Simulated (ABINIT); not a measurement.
## Phonon calculation of SmS (part 1 of 3)

- system: SmS (Fm-3m, 2 atoms in the cell)
- method: Kohn-Sham DFT of a periodic cell, LDA, DFT+U, JTH PAW LDA v2.0, spin-polarised (ABINIT 10.8.3)

The structure derives from an entry of the Crystallography Open Database. The geometry was changed: volume scaled by 0.92.

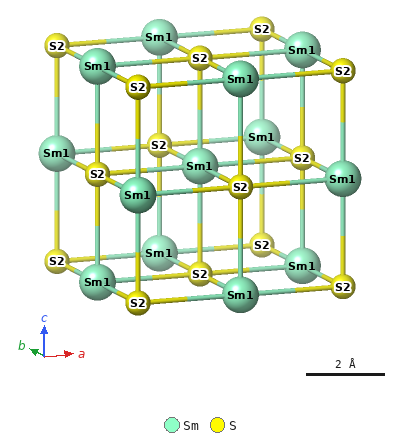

The input geometry (ball-and-stick view of the cell 4 times as large as that of the calculation, set on its symmetry axes, seen slightly off an axis; atoms are numbered from 1 in the order of the input). An atom can appear more than once, as a periodic image. Near neighbours in the periodic cell (some may lie outside the picture): Sm has 6 S at 2.86 Å; S has 6 Sm at 2.86 Å.

The input
```
# Datasets
ndtset 2

# Pseudopotentials
pp_dirpath "./"
pseudos "Sm.LDA_PW-JTH.xml, S.LDA_PW-JTH.xml"

# Structure
acell 7.6417085697 7.6417085697 7.6417085697
rprim
     0.0000000000     0.7071067812     0.7071067812
     0.7071067812     0.0000000000     0.7071067812
     0.7071067812     0.7071067812     0.0000000000
ntypat 2
znucl 62 16
natom 2
typat 1 2
chkprim 0
chksymtnons 0
tolsym 1.0e-6
xred
            1/2            1/2            1/2
            0.0            0.0            0.0

# Plane-wave basis
ecut 20.0
pawecutdg 40.0

# k points
ngkpt 4 4 4
nshiftk 4
shiftk
     0.5000000000     0.5000000000     0.5000000000
     0.5000000000     0.0000000000     0.0000000000
     0.0000000000     0.5000000000     0.0000000000
     0.0000000000     0.0000000000     0.5000000000

# Exchange and correlation
ixc 7

# Bands and occupations
nband 24
occopt 3
tsmear 0.0272 eV

# Spin
nsppol 2
spinat
     0.0000000000     0.0000000000     5.0000000000
     0.0000000000     0.0000000000     0.0000000000

# DFT+U
usepawu 1
lpawu 3 -1
upawu 8.0 0.0 eV
jpawu 0.9 0.0 eV

# SCF cycle
nstep 80
diemixmag 2.0

# Output
prteig 0
prtebands 0
prtwf 0
prtden 0
prtpot 0

# Dataset 1: ground state
kptopt1 1
tolvrs1 1.0e-11
prtwf1 1
tolwfr1 1.0e-14
nbdbuf1 4
nline1 6

# Dataset 2: response at q = 0 to atomic displacements
rfphon2 1
rfatpol2 1 2
rfdir2 1 1 1
getwfk2 1
kptopt2 2
nqpt2 1
qpt2 0.0 0.0 0.0
tolvrs2 1.0e-11
```

File mrgddb.in
```
merged_DDB
SmS
2
runo_DS1_DDB
runo_DS2_DDB
```

File anaddb.abi
```
ddb_filepath "merged_DDB"
output_file "anaddb.abo"
outdata_prefix "ana"
asr 1
chneut 0
dipdip 0
dieflag 0
enunit 0
eivec 1
nph1l 1
qph1l 0.0 0.0 0.0 1.0
```

Hardware: 1 thread of Arm Neoverse V1, 24 GiB of memory available, shared host.

Run as:
```bash
abinit run.abi > log 2>&1
mrgddb < mrgddb.in > mrgddb.log 2>&1
anaddb anaddb.abi > anaddb.log 2>&1
```

Output
```
.Version 10.8.3 of ABINIT
 DATASET    1 : space group Fm -3 m (#225); Bravais cF (face-center cubic)
================================================================================
 Values of the parameters that define the memory need for DATASET  1.
     intxc =       0    ionmov =       0      iscf =      17    lmnmax =      32
     lnmax =       8     mgfft =      32  mpssoang =       4    mqgrid =    3001
     natom =       2  nloc_mem =       2    nspden =       2   nspinor =       1
    nsppol =       2      nsym =      48    n1xccc =       1    ntypat =       2
    occopt =       3   xclevel =       1
       mpw =        1360          nfft =       32768          nkpt =          10
 PAW method is used; the additional fine FFT grid is defined by:
   mgfftf=        45    nfftf =     91125
================================================================================
================================================================================

 DATASET    2 : space group Fm -3 m (#225); Bravais cF (face-center cubic)
================================================================================
 Values of the parameters that define the memory need for DATASET  2 (RF).
     intxc =       0      iscf =       7    lmnmax =      32     lnmax =       8
     mgfft =      32  mpssoang =       4    mqgrid =    3001     natom =       2
  nloc_mem =       2    nspden =       2   nspinor =       1    nsppol =       2
      nsym =      48    n1xccc =       1    ntypat =       2    occopt =       3
   xclevel =       1
      nfft =       32768          nkpt =         128
================================================================================
================================================================================

--------------------------------------------------------------------------------
------------- Echo of variables that govern the present computation ------------
--------------------------------------------------------------------------------
 -outvars: echo values of preprocessed input variables --------
            acell      7.6417085697E+00  7.6417085697E+00  7.6417085697E+00 Bohr
              amu      1.50360000E+02  3.20660000E+01
          chkprim           0
      chksymtnons           0
        diemixmag      2.00000000E+00
             ecut      2.00000000E+01 Hartree
           getwfk1          0
           getwfk2          1
             iscf1         17
             iscf2          7
              ixc           7
           jdtset        1    2
            jpawu      3.30743900E-02  0.00000000E+00 Hartree
                       outvar_i_n : Printing only first  50 k-points.
           kptopt1          1
           kptopt2          2
         kptrlatt        4   -4    4     -4    4    4     -4   -4    4
          kptrlen      4.32280316E+01
            lpawu           3      -1
            natom           2
            nband1         24
            nband2         24
           nbdbuf1          4
           nbdbuf2          2
           ndtset           2
            ngfft          32      32      32
          ngfftdg          45      45      45
             nkpt1         10
             nkpt2        128
            nline1          6
            nline2          4
             nqpt1          0
             nqpt2          1
           nspden           2
           nsppol           2
            nstep          80
             nsym          48
           ntypat           2
                       prtocc : prtvol=0, do not print more k-points.
                       1.000000  1.000000  1.000000  1.000000  1.000000  1.000000
                       1.000000  1.000000  1.000000  1.000000  1.000000  0.000000
                       0.000000  0.000000  0.000000  0.000000  0.000000  0.000000
                       0.000000  0.000000  0.000000  0.000000  0.000000  0.000000
                       1.000000  1.000000  1.000000  1.000000  1.000000  1.000000
                       1.000000  1.000000  1.000000  1.000000  1.000000  0.000000
                       0.000000  0.000000  0.000000  0.000000  0.000000  0.000000
                       0.000000  0.000000  0.000000  0.000000  0.000000  0.000000
                       1.000000  1.000000  1.000000  1.000000  1.000000  1.000000
                       1.000000  1.000000  1.000000  1.000000  1.000000  0.000000
                       0.000000  0.000000  0.000000  0.000000  0.000000  0.000000
                       0.000000  0.000000  0.000000  0.000000  0.000000  0.000000
                       1.000000  1.000000  1.000000  1.000000  1.000000  1.000000
                       1.000000  1.000000  1.000000  1.000000  1.000000  0.000000
                       0.000000  0.000000  0.000000  0.000000  0.000000  0.000000
                       0.000000  0.000000  0.000000  0.000000  0.000000  0.000000
                       1.000000  1.000000  1.000000  1.000000  1.000000  1.000000
                       1.000000  1.000000  1.000000  1.000000  1.000000  0.000000
                       0.000000  0.000000  0.000000  0.000000  0.000000  0.000000
                       0.000000  0.000000  0.000000  0.000000  0.000000  0.000000
                       1.000000  1.000000  1.000000  1.000000  1.000000  1.000000
                       1.000000  1.000000  1.000000  1.000000  1.000000  0.000000
                       0.000000  0.000000  0.000000  0.000000  0.000000  0.000000
                       0.000000  0.000000  0.000000  0.000000  0.000000  0.000000
                       1.000000  1.000000  1.000000  1.000000  1.000000  1.000000
                       1.000000  1.000000  1.000000  1.000000  1.000000  0.000000
                       0.000000  0.000000  0.000000  0.000000  0.000000  0.000000
                       0.000000  0.000000  0.000000  0.000000  0.000000  0.000000
                       1.000000  1.000000  1.000000  1.000000  1.000000  1.000000
                       1.000000  1.000000  1.000000  1.000000  1.000000  0.000000
                       0.000000  0.000000  0.000000  0.000000  0.000000  0.000000
                       0.000000  0.000000  0.000000  0.000000  0.000000  0.000000
                       1.000000  1.000000  1.000000  1.000000  1.000000  1.000000
                       1.000000  1.000000  1.000000  1.000000  1.000000  0.000000
                       0.000000  0.000000  0.000000  0.000000  0.000000  0.000000
                       0.000000  0.000000  0.000000  0.000000  0.000000  0.000000
                       1.000000  1.000000  1.000000  1.000000  1.000000  1.000000
                       1.000000  1.000000  1.000000  1.000000  1.000000  0.000000
                       0.000000  0.000000  0.000000  0.000000  0.000000  0.000000
                       0.000000  0.000000  0.000000  0.000000  0.000000  0.000000
                       1.000000  1.000000  1.000000  1.000000  1.000000  1.000000
                       1.000000  1.000000  1.000000  1.000000  1.000000  0.000000
                       0.000000  0.000000  0.000000  0.000000  0.000000  0.000000
                       0.000000  0.000000  0.000000  0.000000  0.000000  0.000000
                       1.000000  1.000000  1.000000  1.000000  1.000000  1.000000
                       1.000000  1.000000  1.000000  1.000000  1.000000  0.000000
                       0.000000  0.000000  0.000000  0.000000  0.000000  0.000000
                       0.000000  0.000000  0.000000  0.000000  0.000000  0.000000
                       1.000000  1.000000  1.000000  1.000000  1.000000  1.000000
                       1.000000  1.000000  1.000000  1.000000  1.000000  0.000000
                       0.000000  0.000000  0.000000  0.000000  0.000000  0.000000
                       0.000000  0.000000  0.000000  0.000000  0.000000  0.000000
                       1.000000  1.000000  1.000000  1.000000  1.000000  1.000000
                       1.000000  1.000000  1.000000  1.000000  1.000000  0.000000
                       0.000000  0.000000  0.000000  0.000000  0.000000  0.000000
                       0.000000  0.000000  0.000000  0.000000  0.000000  0.000000
                       1.000000  1.000000  1.000000  1.000000  1.000000  1.000000
                       1.000000  1.000000  1.000000  1.000000  1.000000  0.000000
                       0.000000  0.000000  0.000000  0.000000  0.000000  0.000000
                       0.000000  0.000000  0.000000  0.000000  0.000000  0.000000
                       1.000000  1.000000  1.000000  1.000000  1.000000  1.000000
                       1.000000  1.000000  1.000000  1.000000  1.000000  0.000000
                       0.000000  0.000000  0.000000  0.000000  0.000000  0.000000
                       0.000000  0.000000  0.000000  0.000000  0.000000  0.000000
                       1.000000  1.000000  1.000000  1.000000  1.000000  1.000000
                       1.000000  1.000000  1.000000  1.000000  1.000000  0.000000
                       0.000000  0.000000  0.000000  0.000000  0.000000  0.000000
                       0.000000  0.000000  0.000000  0.000000  0.000000  0.000000
                       1.000000  1.000000  1.000000  1.000000  1.000000  1.000000
                       1.000000  1.000000  1.000000  1.000000  1.000000  0.000000
                       0.000000  0.000000  0.000000  0.000000  0.000000  0.000000
                       0.000000  0.000000  0.000000  0.000000  0.000000  0.000000
                       1.000000  1.000000  1.000000  1.000000  1.000000  1.000000
                       1.000000  1.000000  1.000000  1.000000  1.000000  0.000000
                       0.000000  0.000000  0.000000  0.000000  0.000000  0.000000
                       0.000000  0.000000  0.000000  0.000000  0.000000  0.000000
                       1.000000  1.000000  1.000000  1.000000  1.000000  1.000000
                       1.000000  1.000000  1.000000  1.000000  1.000000  0.000000
                       0.000000  0.000000  0.000000  0.000000  0.000000  0.000000
                       0.000000  0.000000  0.000000  0.000000  0.000000  0.000000
                       1.000000  1.000000  1.000000  1.000000  1.000000  1.000000
                       1.000000  1.000000  1.000000  1.000000  1.000000  0.000000
                       0.000000  0.000000  0.000000  0.000000  0.000000  0.000000
                       0.000000  0.000000  0.000000  0.000000  0.000000  0.000000
                       1.000000  1.000000  1.000000  1.000000  1.000000  1.000000
                       1.000000  1.000000  1.000000  1.000000  1.000000  0.000000
                       0.000000  0.000000  0.000000  0.000000  0.000000  0.000000
                       0.000000  0.000000  0.000000  0.000000  0.000000  0.000000
                       1.000000  1.000000  1.000000  1.000000  1.000000  1.000000
                       1.000000  1.000000  1.000000  1.000000  1.000000  0.000000
                       0.000000  0.000000  0.000000  0.000000  0.000000  0.000000
                       0.000000  0.000000  0.000000  0.000000  0.000000  0.000000
                       1.000000  1.000000  1.000000  1.000000  1.000000  1.000000
                       1.000000  1.000000  1.000000  1.000000  1.000000  0.000000
                       0.000000  0.000000  0.000000  0.000000  0.000000  0.000000
                       0.000000  0.000000  0.000000  0.000000  0.000000  0.000000
                       1.000000  1.000000  1.000000  1.000000  1.000000  1.000000
                       1.000000  1.000000  1.000000  1.000000  1.000000  0.000000
                       0.000000  0.000000  0.000000  0.000000  0.000000  0.000000
                       0.000000  0.000000  0.000000  0.000000  0.000000  0.000000
                       1.000000  1.000000  1.000000  1.000000  1.000000  1.000000
                       1.000000  1.000000  1.000000  1.000000  1.000000  0.000000
                       0.000000  0.000000  0.000000  0.000000  0.000000  0.000000
                       0.000000  0.000000  0.000000  0.000000  0.000000  0.000000
                       1.000000  1.000000  1.000000  1.000000  1.000000  1.000000
                       1.000000  1.000000  1.000000  1.000000  1.000000  0.000000
                       0.000000  0.000000  0.000000  0.000000  0.000000  0.000000
                       0.000000  0.000000  0.000000  0.000000  0.000000  0.000000
                       1.000000  1.000000  1.000000  1.000000  1.000000  1.000000
                       1.000000  1.000000  1.000000  1.000000  1.000000  0.000000
                       0.000000  0.000000  0.000000  0.000000  0.000000  0.000000
                       0.000000  0.000000  0.000000  0.000000  0.000000  0.000000
                       1.000000  1.000000  1.000000  1.000000  1.000000  1.000000
                       1.000000  1.000000  1.000000  1.000000  1.000000  0.000000
                       0.000000  0.000000  0.000000  0.000000  0.000000  0.000000
                       0.000000  0.000000  0.000000  0.000000  0.000000  0.000000
                       1.000000  1.000000  1.000000  1.000000  1.000000  1.000000
                       1.000000  1.000000  1.000000  1.000000  1.000000  0.000000
                       0.000000  0.000000  0.000000  0.000000  0.000000  0.000000
                       0.000000  0.000000  0.000000  0.000000  0.000000  0.000000
                       1.000000  1.000000  1.000000  1.000000  1.000000  1.000000
                       1.000000  1.000000  1.000000  1.000000  1.000000  0.000000
                       0.000000  0.000000  0.000000  0.000000  0.000000  0.000000
                       0.000000  0.000000  0.000000  0.000000  0.000000  0.000000
                       1.000000  1.000000  1.000000  1.000000  1.000000  1.000000
                       1.000000  1.000000  1.000000  1.000000  1.000000  0.000000
                       0.000000  0.000000  0.000000  0.000000  0.000000  0.000000
                       0.000000  0.000000  0.000000  0.000000  0.000000  0.000000
                       1.000000  1.000000  1.000000  1.000000  1.000000  1.000000
                       1.000000  1.000000  1.000000  1.000000  1.000000  0.000000
                       0.000000  0.000000  0.000000  0.000000  0.000000  0.000000
                       0.000000  0.000000  0.000000  0.000000  0.000000  0.000000
                       1.000000  1.000000  1.000000  1.000000  1.000000  1.000000
                       1.000000  1.000000  1.000000  1.000000  1.000000  0.000000
                       0.000000  0.000000  0.000000  0.000000  0.000000  0.000000
                       0.000000  0.000000  0.000000  0.000000  0.000000  0.000000
                       1.000000  1.000000  1.000000  1.000000  1.000000  1.000000
                       1.000000  1.000000  1.000000  1.000000  1.000000  0.000000
                       0.000000  0.000000  0.000000  0.000000  0.000000  0.000000
                       0.000000  0.000000  0.000000  0.000000  0.000000  0.000000
                       1.000000  1.000000  1.000000  1.000000  1.000000  1.000000
                       1.000000  1.000000  1.000000  1.000000  1.000000  0.000000
                       0.000000  0.000000  0.000000  0.000000  0.000000  0.000000
                       0.000000  0.000000  0.000000  0.000000  0.000000  0.000000
                       1.000000  1.000000  1.000000  1.000000  1.000000  1.000000
                       1.000000  1.000000  1.000000  1.000000  1.000000  0.000000
                       0.000000  0.000000  0.000000  0.000000  0.000000  0.000000
                       0.000000  0.000000  0.000000  0.000000  0.000000  0.000000
                       1.000000  1.000000  1.000000  1.000000  1.000000  1.000000
                       1.000000  1.000000  1.000000  1.000000  1.000000  0.000000
                       0.000000  0.000000  0.000000  0.000000  0.000000  0.000000
                       0.000000  0.000000  0.000000  0.000000  0.000000  0.000000
                       1.000000  1.000000  1.000000  1.000000  1.000000  1.000000
                       1.000000  1.000000  1.000000  1.000000  1.000000  0.000000
                       0.000000  0.000000  0.000000  0.000000  0.000000  0.000000
                       0.000000  0.000000  0.000000  0.000000  0.000000  0.000000
                       1.000000  1.000000  1.000000  1.000000  1.000000  1.000000
                       1.000000  1.000000  1.000000  1.000000  1.000000  0.000000
                       0.000000  0.000000  0.000000  0.000000  0.000000  0.000000
                       0.000000  0.000000  0.000000  0.000000  0.000000  0.000000
                       1.000000  1.000000  1.000000  1.000000  1.000000  1.000000
```
